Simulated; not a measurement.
# Pb: vibrational heat capacity

Lead (Pb, space group Fm3̄m, No. 225); a = 4.934 Å. The phonons behind the curve were computed with PBEsol from force constants that density-functional perturbation theory gave on 4 × 4 × 4 wavevectors (a plane-wave cutoff of 420 eV and 20 × 20 × 20 k-points), at the computed lattice constants.

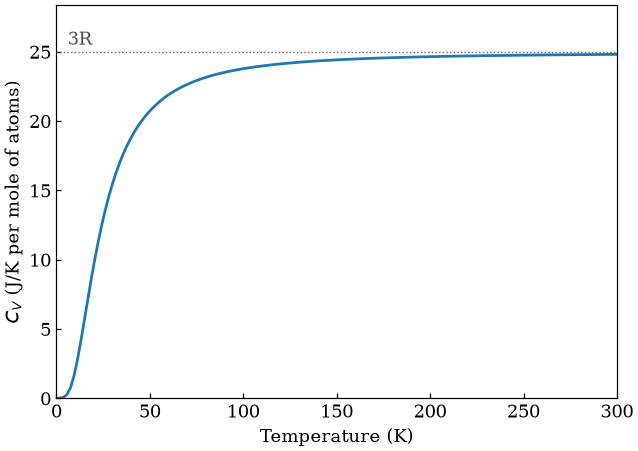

At 300 K the heat capacity is 24.8 J/K per mole of atoms, 99 % of the classical 3R = 24.9. Half of 3R is reached at 24 K and 90 % at 67 K. The highest phonon frequency is 77 cm⁻¹, which corresponds to 111 K: far below that temperature the stiffest modes are hardly excited. The calculation is harmonic and at constant volume, so a measured heat capacity at constant pressure lies somewhat higher at high temperature.

The run (DFPT phonons, PBEsol, Pb, 1 atom, k-mesh 20×20×20, cutoff 420 eV, q-mesh 4×4×4) took 4.8 min on 4 threads of Arm Neoverse V1, shared host.
